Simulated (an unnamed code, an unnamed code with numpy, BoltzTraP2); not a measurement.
## Te2Mo: |S| of holes against n = N_ionised, fitted and tested on a withheld row

System: Te2Mo, 4 Te and 2 Mo in the cell, space group P6_3/mmc. Cell as run: a = 3.518, b = 3.518, c = 13.974 Å, angles 90.0, 90.0, 120.0°, 6 atoms. From the study “What limits the mobility in Te2Mo”.

Method: DFT LDA, scalar-relativistic, plane waves, PAW (unnamed code). Settings shared by all rows: cutoff 420 eV. The relaxation-time mobilities include in-scattering, computed again from the inputs after a first pass without it. The continuum model cannot tell whether a carrier traps itself on a few atoms, as holes do in many halides and oxides. Two models stand side by side: the polaron model dresses the carrier and counts polar modes alone, while the relaxation-time model keeps the bare mass and adds acoustic and impurity scattering, so their mobilities need not agree. Hellwarth's formula also reads low where kT is well under the phonon energy, by about 3kT/2ħω. These are closed-form models on parabolic, isotropic bands, good for trends.

Parabolic valleys; elastic rates added, polar scattering with in-scattering (Rode's ladder).

The table, with one value held back:

```tsv
n = N_ionised (cm⁻³)	|S| of holes (μV/K)
1.000e15	1106
1.000e16	909
1.000e17	?
1.000e18	532
1.000e19	358
1.000e20	181
```

Q: Fit the rows given and predict the |S| of holes at n = N_ionised = 1.000e17 cm⁻³.

**Law.** For a non-degenerate semiconductor the Seebeck coefficient moves by (k/e) ln 10 = 198 μV/K for each decade of carriers, a straight line in log10 n. Only rows with |S| over 200 μV/K (a picked bound, near the onset of degeneracy) and past any maximum of |S| are used. In symbols, S = c0 + c1 log10 n, with |S| of holes in μV/K.

**Fit.** Least squares on 4 rows: the means are 17 for log10 n and 726.25 for the value; the sums about the means are Sxx = 10 and Sxy = -1873. So c1 = Sxy/Sxx = -187.3 and c0 = 726.25 − c1 × 17 = 3910.35.

```tsv
n = N_ionised (cm⁻³)	log10 n	computed	fit	computed − fit
1.000e15	15	1106	1100.8	5.2
1.000e16	16	909	913.5	-4.5
1.000e18	18	532	538.9	-6.9
1.000e19	19	358	351.6	6.4
```

The slope is -187 μV/K a decade, 94 % of the non-degenerate 198.

**Prediction.** At n = N_ionised = 1.000e17 cm⁻³, log10 n = 17, so the law predicts 726.2 μV/K. The computed value is 715 μV/K, 11.2 below the prediction (1.5 % of it). The row lies between fitted rows, so this is an interpolation. The miss is 1.9 times the rms residual of the fit, 5.8.

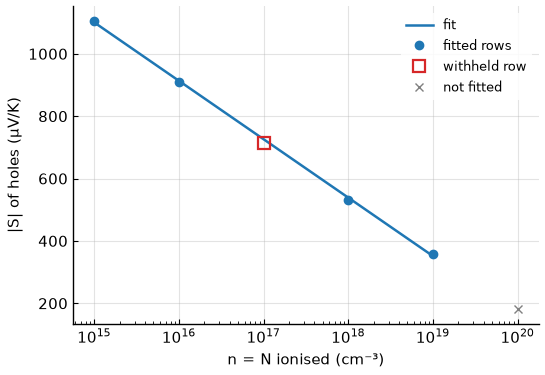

The rows, the fitted law and the withheld row.

Measured cost of this study's runs, whether or not they are used above (LDA, Te2Mo, 6 atoms), all on 4 threads of Arm Neoverse V2, shared host:

| program | run | k-mesh | cutoff | dense mesh | runs | wall time |
| --- | --- | --- | --- | --- | --- | --- |
| unnamed code | SCF | 6×6×2 | 420 eV | – | 1 | 2 s |
| unnamed code | relaxation of atoms | 9×9×2 | 420 eV | – | 1 | 12 s |
| unnamed code | SCF, dense-mesh levels and bands, from a saved state | 9×9×2 | 420 eV | 18×18×4 | 1 | 14 s |
| unnamed code | SCF and states at listed k-points, from a saved state | 9×9×2 | 420 eV | – | 3 | 3.8 to 20 s each |
| BoltzTraP2 | BoltzTraP2 interpolation and integration | – | – | 18×18×4 | 1 | 4.3 s |
| unnamed code | relaxation of atoms and states at listed k-points | 9×9×2 | 420 eV | – | 6 | 10 to 20 s each |
| unnamed code | DFPT phonons | 9×9×2 | 420 eV | – | 1 | 2.8 min |

[Launcher and loader lines and one remark on files are left out of these logs.]

[Logs are printed without paths, hosts, clocks, repeated set-up lines and the standing remarks that a program may print on its own settings, such as how far it seeks lower states.]

[Hosts, paths, dates, database ids (printed as entryN), source tags and the programs' standing remarks are cut or masked in the printed files.]
